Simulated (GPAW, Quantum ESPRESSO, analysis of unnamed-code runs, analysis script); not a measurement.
**LiCl (Fm-3m):V_Li, transition levels from a 54-atom cell (GPAW)**

Aim: transition levels and formation energies of V_Li in LiCl (Fm-3m), from a cell of 54 host atoms with 1 Li taken out.

Calculated with GPAW 26.7.0; GPAW plane-wave PAW DFT, PBEsol.

## Step 1: The structure

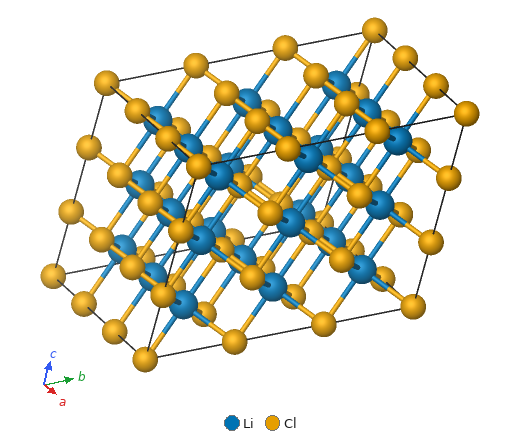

Start, viewed slightly off an axis; lithium blue, chlorine orange. Bonds to atoms that aren't drawn are left out. Some periodic images of atoms are drawn too.

The cell holds 53 atoms: 26 Li and 27 Cl. Cell: a = 10.740 Å, b = 10.740 Å, c = 10.740 Å, α = 60.0°, β = 60.0°, γ = 60.0°. It derives from LiCl (space group Fm-3m). Nearest the centre at fractional (0.667, 0.667, 0.333): Cl46 at 2.53 Å, Cl34 at 2.53 Å, Cl50 at 2.53 Å, Cl28 at 2.53 Å, Cl44 at 2.53 Å, Cl32 at 2.53 Å, Li45 at 3.58 Å, Li47 at 3.58 Å.

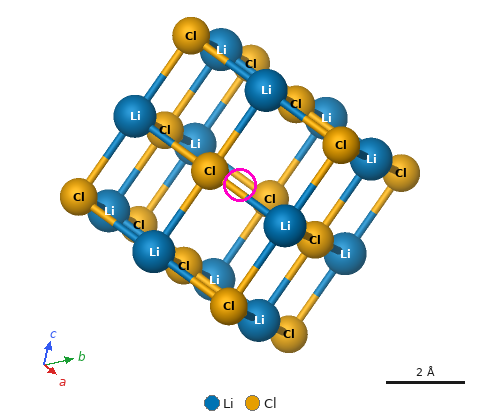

The atoms within 5 Å of the centre. A ring marks the centre wherever it is empty.

Structure file:

```xyz
53
Lattice="0.0000 7.5947 7.5947 7.5947 0.0000 7.5947 7.5947 7.5947 0.0000" Properties=species:S:1:pos:R:3 pbc="T T T"
Li    0.0000    0.0000    0.0000
Cl    2.5316    2.5316    2.5316
Li    2.5316    2.5316    0.0000
Cl    5.0631    5.0631    2.5316
Li    5.0631    5.0631    0.0000
Cl    7.5947    7.5947    2.5316
Li    2.5316    0.0000    2.5316
Cl    5.0631    2.5316    5.0631
Li    5.0631    2.5316    2.5316
Cl    7.5947    5.0631    5.0631
Li    7.5947    5.0631    2.5316
Cl   10.1262    7.5947    5.0631
Li    5.0631    0.0000    5.0631
Cl    7.5947    2.5316    7.5947
Li    7.5947    2.5316    5.0631
Cl   10.1262    5.0631    7.5947
Li   10.1262    5.0631    5.0631
Cl   12.6578    7.5947    7.5947
Li    0.0000    2.5316    2.5316
Cl    2.5316    5.0631    5.0631
Li    2.5316    5.0631    2.5316
Cl    5.0631    7.5947    5.0631
Li    5.0631    7.5947    2.5316
Cl    7.5947   10.1262    5.0631
Li    2.5316    2.5316    5.0631
Cl    5.0631    5.0631    7.5947
Li    5.0631    5.0631    5.0631
Cl    7.5947    7.5947    7.5947
Li    7.5947    7.5947    5.0631
Cl   10.1262   10.1262    7.5947
Li    5.0631    2.5316    7.5947
Cl    7.5947    5.0631   10.1262
Li    7.5947    5.0631    7.5947
Cl   10.1262    7.5947   10.1262
Li   10.1262    7.5947    7.5947
Cl   12.6578   10.1262   10.1262
Li    0.0000    5.0631    5.0631
Cl    2.5316    7.5947    7.5947
Li    2.5316    7.5947    5.0631
Cl    5.0631   10.1262    7.5947
Li    5.0631   10.1262    5.0631
Cl    7.5947   12.6578    7.5947
Li    2.5316    5.0631    7.5947
Cl    5.0631    7.5947   10.1262
Li    5.0631    7.5947    7.5947
Cl    7.5947   10.1262   10.1262
Li    7.5947   10.1262    7.5947
Cl   10.1262   12.6578   10.1262
Li    5.0631    5.0631   10.1262
Cl    7.5947    7.5947   12.6578
Cl   10.1262   10.1262   12.6578
Li   10.1262   10.1262   10.1262
Cl   12.6578   12.6578   12.6578
```

Known beforehand: the electronic dielectric constant, 3.07, and the static one, 11.74, from a response run on this crystal (DFPT, PBEsol, ph.x of Quantum ESPRESSO) at that run's own cell.

The cell's shortest repeat is 10.7 Å.

## Step 2: GPAW: the charge states

Each charge needs its own total energy at its own relaxed structure. GPAW starts from the structures that Quantum ESPRESSO relaxed in the same cell. A uniform background keeps charged cells neutral.

Method: GPAW plane-wave PAW DFT, PBEsol. One state in full; the table below says how the others differ.

Input file run.py:

```python
import numpy as np
from ase.io import read, write
from ase.parallel import parprint, world
from gpaw import GPAW, PW
from gpaw import setup_paths
from ase.optimize import BFGS

setup_paths.insert(0, '.')
atoms = read('POSCAR')
calc = GPAW(mode=PW(550),
            xc='PBEsol',
            kpts=[[0.25, 0.25, 0.25]],
            charge=-1,
            occupations={'name': 'fermi-dirac', 'width': 0.001},
            nbands=116,
            convergence={'density': 1e-05, 'forces': 0.001},
            maxiter=150,
            symmetry='off',
            txt='gpaw.txt')
atoms.calc = calc
opt = BFGS(atoms, trajectory='relax.traj', logfile='-')
done = opt.run(fmax=0.02, steps=80)
parprint('Converged:', done)
energy = atoms.get_potential_energy()
forces = atoms.get_forces()
parprint(f'Energy: {energy:.6f} eV, largest force {np.linalg.norm(forces, axis=1).max():.4f} eV/A')
calc.write('gs.gpw')
write('final.xyz', atoms)
for s in range(calc.get_number_of_spins()):
    parprint('Levels (eV), spin', s, calc.get_eigenvalues(kpt=0, spin=s)[-16:].round(3))
field = calc.get_electrostatic_potential()
if world.rank == 0:
    np.save('potential.npy', field)
field = calc.get_pseudo_density()
if world.rank == 0:
    np.save('density.npy', field)
```

Input file POSCAR:

```
Li Cl Li Cl Li Cl Li Cl Li Cl Li Cl Li Cl Li Cl Li Cl Li Cl Li Cl Li Cl Li Cl Li Cl Li Cl Li Cl Li Cl Li Cl Li Cl Li Cl Li Cl Li Cl Li Cl Li Cl Li Cl Li Cl
 1.0000000000000000
    -0.0000000000000000    7.5946750279111148    7.5946750279111148
     7.5946750279111148   -0.0000000000000000    7.5946750279111148
     7.5946750279111148    7.5946750279111148   -0.0000000000000000
 Li  Cl  Li  Cl  Li  Cl  Li  Cl  Li  Cl  Li  Cl  Li  Cl  Li  Cl  Li  Cl  Li  Cl  Li  Cl  Li  Cl  Li  Cl  Li  Cl  Li  Cl  Li  Cl  Li  Cl  Li  Cl  Li  Cl  Li  Cl  Li  Cl  Li  Cl  Li  Cl  Li  Cl  Li  Cl  Li  Cl 
   1   1   1   1   1   1   1   1   1   1   1   1   1   1   1   1   1   1   1   1   1   1   1   1   1   1   1   1   1   1   1   1   1   1   1   1   1   1   1   1   1   1   1   1   1   1   1   1   1   2   1   1
Direct
 -0.0016239212809144 -0.0017048597124270  0.0012177985589146
  0.1664386483949667  0.1668645539577965  0.1679081636792789
[... 10 atom lines left out ...]
 -0.0082146716974661  0.6663384786333677  0.0082680098928401
[... 1 atom line left out ...]
 -0.0083735066513777  0.6673349341540676  0.3340806422848789
[... 5 atom lines left out ...]
  0.3410705745411246 -0.0082147645395483  0.3344020079668998
[... 6 atom lines left out ...]
  0.4938835063942954  0.4954501883235388  0.5053407998445929
[... 3 atom lines left out ...]
  0.4939327861095824  0.8388681977599416  0.1611444914341378
[... 1 atom line left out ...]
  0.4950744094174517  0.8388821050538361  0.5052552814424827
[... 2 atom lines left out ...]
  0.6662253166280094 -0.0083862955134091  0.0079357909659291
[... 6 atom lines left out ...]
  0.8380895165600477  0.4951439512450438  0.1609336022831603
  0.6658165839580816  0.3426846195579236  0.3333120278943309
  0.8386320290075466  0.4946297973086172  0.5052133104801536
[... 3 atom lines left out ...]
  0.8386019810456825  0.8390283886735905  0.1613247758218008
[... 1 atom line left out ...]
  0.6667400460154368  0.6656483687447181  0.6593053918462100
  0.8334585959365143  0.8339267470140973  0.8323688779191056
```

Launch:

```
> gpaw-setup -f PBEsol Cl Li
> OMP_NUM_THREADS=1 mpirun -n 4 gpaw python run.py > stdout
```

What it wrote:

```text
[shortened: banners, details of potentials and solvers, and blank lines are left out]
Input parameters:
  mode=PW(ecut=550.0),
  charge=-1,
  convergence={'density': 1e-05, 'forces': 0.001},
  kpts=KPoints(kpts=array([[0.25, 0.25, 0.25]])),
  maxiter=150,
  nbands=116,
  occupations=Occupations(name='fermi-dirac', width=0.001),
  symmetry=Symmetry(point_group=False, time_reversal=False),
  xc=XC(name='PBEsol')
Atoms  # Å, Bohr magnetons
|    | symbol |         x |         y |         z |    initial magnetic moments |
|  0 |     Li | -0.003699 | -0.003084 | -0.025281 | ( 0.0000,  0.0000,  0.0000) |
[...]
Unit cell  # Å
| periodic |         x |         y |         z |   lengths |    angles |
|      yes | -0.000000 |  7.594675 |  7.594675 | 10.740492 | 60.000000 |
|      yes |  7.594675 | -0.000000 |  7.594675 | 10.740492 | 60.000000 |
|      yes |  7.594675 |  7.594675 | -0.000000 | 10.740492 | 60.000000 |
Number of symmetries: 1
|   | kind |            matrix            |
| 0 |  E   |  1, 0, 0,  0, 1, 0,  0, 0, 1 |
BZ-sampling:
  Number of BZ points: 1
  Number of IBZ points: 1
K-points  # in reciprocal-cell coordinates
|   |                                coordinates |     weight |
| 0 | (  0.25000000,   0.25000000,   0.25000000) | 1.00000000 |
Plane wave coefficients: 25681
Cutoff: 550.0 eV
Spin-components: 1 (collinear spins)
Bands:           116
Projectors:      265
Spin-degeneracy: 2
Datatype:        complex128
Density:
  Valence electrons: 215.0
  Components: 1
  Grid points: [60 60 60]
  Charge: -1.0  # |e|
Potential:
  Grid points: [60 60 60]
species:
  Li:
    valence: 1
[...]
|iter:   2| | -196.724805 | -2.13 | -1.34 |      |
|iter:   3| | -196.886798 | -2.10 | -1.37 |      |
|iter:   4| | -196.828744 | -2.41 | -1.78 |      |
[...]
|iter:   9| | -196.835967c| -7.61c| -4.27 |      |
|iter:  10| | -196.835967c| -8.14c| -4.96 |      |
|iter:  11| | -196.835967c| -8.49c| -5.51c|      |
|iter:  12| | -196.835967c| -8.87c| -5.99c|-3.59c|
Converged in 12 steps
[...]
Energy contributions relative to reference atoms: (reference = -343701.745814)
Energy contributions:
  Kinetic:         244.056899
  Coulomb:        -236.739789
  Zero:              0.760532
  External:          0.000000
  Xc:             -204.913609
  Entropy:          -0.000000
[...]
Free energy:    -196.835967
  Extrapolated:   -196.835967
[...]
Fermi level: 4.082
[...]
| band index |      eig [eV] | occ [0-2] |
|          0 |       -12.580 |     2.000 |
[...]
Gap: 6.520 eV
[...]
Forces  # eV/Ang
|        x |        y |        z |
|  0.00625 |  0.00376 | -0.00759 |  # Li   0
[...]
SCF iterations
|iter     | |      energy | eigst |  dens |force |
[...]
Converged in 8 steps
[...]
Energy contributions relative to reference atoms: (reference = -343701.745814)
Energy contributions:
  Kinetic:         244.161478
  Coulomb:        -236.823275
  Zero:              0.760429
  External:          0.000000
  Xc:             -204.935524
  Entropy:          -0.000000
[...]
Free energy:    -196.836892
  Extrapolated:   -196.836892
[...]
Fermi level: 4.082
[...]
| band index |      eig [eV] | occ [0-2] |
|          0 |       -12.578 |     2.000 |
[...]
Gap: 6.529 eV
[...]
Forces  # eV/Ang
|        x |        y |        z |
|  0.00232 | -0.00232 |  0.00915 |  # Li   0
[key lines of the parts left out:]
dipole moment: (-7.558377, -7.768709, 16.542154)  # |e|*Ang
```

Wall time 75 s (4 MPI ranks of Arm Neoverse V2, shared host); peak memory 1.7 GiB.

The runs, on 4 MPI ranks of Arm Neoverse V2, shared host:

| charge | moment held (μB) | k-points | occupations | outcome | force calls | largest force component (eV/Å) | time |
| --- | --- | --- | --- | --- | --- | --- | --- |
| −1 | no spin | one point at (¼, ¼, ¼) | 0.001 eV wide | converged | 3 | 0.013 | 75 s |
| +1 | no spin | one point at (¼, ¼, ¼) | 0.01 eV wide | converged | 1 | 0.013 | 72 s |
| +1 | 2 | one point at (¼, ¼, ¼) | 0.001 eV wide | converged | 3 | 0.0060 | 4.5 min |
| 0 | 1 | one point at (¼, ¼, ¼) | 0.001 eV wide | converged | 6 | 0.013 | 8.8 min |

## Step 3: Corrections and levels

A charged cell interacts with its periodic copies and the background. The energy of a point charge, screened by the host's static dielectric constant, removes the leading part. The potential at far atoms (Gaussian weight of 0.7 Å), less the host's and less the model's, gives a shift, which enters times the charge.

The host is the defect-free supercell at the same k-points; band edges come from the unit cell, dense mesh. Chemical potentials: Cl (Cl2 molecule) and Li (bcc), in the same program.

GPAW, by state, in eV:

```
charge  moment (μB)  energy over the host, electrons at the valence top  point-charge term  shift at far sites  its spread  correction
    −1            0                                               6.759              0.185              -0.073       0.055       0.259
    +1            0                                               6.905              0.185              -0.204       0.014      -0.019
    +1            2                                               6.862              0.185              -0.202       0.017      -0.017
     0            1                                               6.798              0.000              -0.134       0.022       0.000
```

Potentials at atomic sites for charge −1, some of the atoms:

| atom | distance from the model charge, at the starting site (Å) | potential less the host's (eV) | point-charge model (eV) |
| --- | --- | --- | --- |
| Cl46 | 2.611 | 0.158 | 0.119 |
| Cl34 | 2.614 | 0.158 | 0.118 |
| Li45 | 3.485 | -0.109 | 0.018 |
| Li52 | 3.494 | -0.108 | 0.018 |
| Li9 | 3.496 | -0.107 | 0.018 |
| Li33 | 3.503 | -0.109 | 0.017 |
| Cl40 | 4.389 | -0.177 | -0.034 |
| Cl20 | 4.393 | -0.179 | -0.034 |
| Cl16 | 4.397 | -0.179 | -0.034 |
| Li29 | 5.031 | -0.100 | -0.061 |
| Li1 | 5.036 | -0.099 | -0.062 |
| Cl48 | 5.655 | -0.093 | -0.059 |
| Cl2 | 5.656 | -0.095 | -0.059 |
| Cl38 | 5.657 | -0.092 | -0.059 |
| Cl4 | 5.657 | -0.097 | -0.059 |
| Li3 | 6.197 | -0.203 | -0.062 |
| Li27 | 6.199 | -0.206 | -0.062 |
| Li17 | 6.200 | -0.203 | -0.062 |

Levels between the charges obtained, the lowest state of each, in eV from the valence top:

```
 level  corrected  uncorrected
(+1/0)     -0.047       -0.064
(0/−1)      0.219       -0.039
```

Limit set by the element alone; other compounds of these elements are not counted. Chemical potentials from the elements' reference states: Cl 0.00 eV, Li -3.79 eV. Formation energies (Cl-rich), with the Fermi level at the valence top and at the conduction bottom (gap 6.35 eV):

```csv
charge,at valence top (eV),at conduction bottom (eV),correction included (eV)
+1,1.10,7.45,-0.02
0,1.05,1.05,0.00
−1,1.27,-5.08,0.26
```

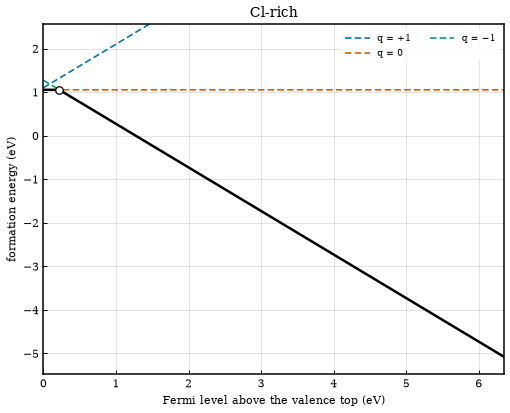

Formation energy against Fermi level; the thick line follows the lowest charge state and circles mark the transition levels.

Limit set by the element alone; other compounds of these elements are not counted. Chemical potentials from the elements' reference states: Li 0.00 eV, Cl -3.79 eV. Formation energies (Li-rich), with the Fermi level at the valence top and at the conduction bottom (gap 6.35 eV):

```csv
charge,at valence top (eV),at conduction bottom (eV),correction included (eV)
+1,4.89,11.24,-0.02
0,4.84,4.84,0.00
−1,5.06,-1.29,0.26
```

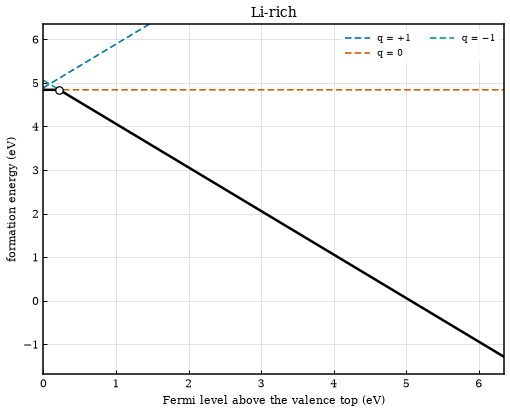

Formation energy against Fermi level; the thick line follows the lowest charge state and circles mark the transition levels.

## Step 4: Outcome

```yaml
gap_of_the_host: 6.35 eV
formation_energy_at_charge_minus_1_fermi_level_at_the_valence_top_the_exchanged_atoms_from_their_elements: 5.06 eV
```

**Reading.** With GPAW, V_Li has (+1/0) at -0.05 (just under the valence top) and (0/−1) at 0.22 eV from the valence top, in doubt (see the remarks), in a gap of 6.35 eV (charges −1 to +1 were run). The largest correction, 0.259 eV at charge −1, is 0.185 eV from the point charge and 0.074 eV from the shift. Of the steps between neighbouring charges, (+1/0) (-0.05 eV) lies outside the gap. Where such a step puts a carrier into a host band, it costs more at these k-points than at the band edge (no band-filling term is applied), and its value means little; where the carrier stays bound, the too small gap or a large relaxation puts the step outside. (0/−1) stands at 0.22 eV corrected and at 0.09 eV with the shift of the neutral cell alone; the second value is within 0.25 eV of a band edge or past it. The correction assumes a bound carrier. (+1/0) lies within 0.15 eV of a band edge, inside the error of the method. At charge 0 the farther half of the atoms holds 36 % of the site moments, so the unpaired carrier is spread over the cell. At this k-point the host supercell misses the unit cell's energy on a dense mesh by 0.016 eV an atom, so the levels may move on a mesh. At charge 0 and +1 the lowest empty level stands within 0.1 eV of the host's valence top or under it, so that hole isn't clearly bound. Under Cl-rich conditions the lowest formation energy of the charges run is negative for Fermi levels from 1.27 to 6.35 eV. Under Li-rich conditions the lowest formation energy of the charges run is negative for Fermi levels from 5.06 to 6.35 eV. Where the chemical potentials rest on the Cl2 molecule, as in the limit rich in that element, it is taken at 0 K, with no correction of the binding and no zero-point energy. Keep in mind: one k-point off the zone centre stands for the whole zone; PBEsol makes the gap too small and tends to spread out bound carriers.

[Logs are printed without paths, hosts, clocks, repeated set-up lines and the standing remarks that a program may print on its own settings, such as how far it seeks lower states.]

[Hosts, paths, dates, database ids (printed as entryN), source tags and the programs' standing remarks are cut or masked in the printed files.]

[Where a table of states has a column of steps, it counts the stored structures, which are thinned; the runs took as many ionic steps or more.]

[For some hosts the program warned that the k-mesh of the response run may be too coarse for force constants and the static dielectric constant; such warnings are not shown here.]

[This study's Quantum ESPRESSO runs used version 7.5.]
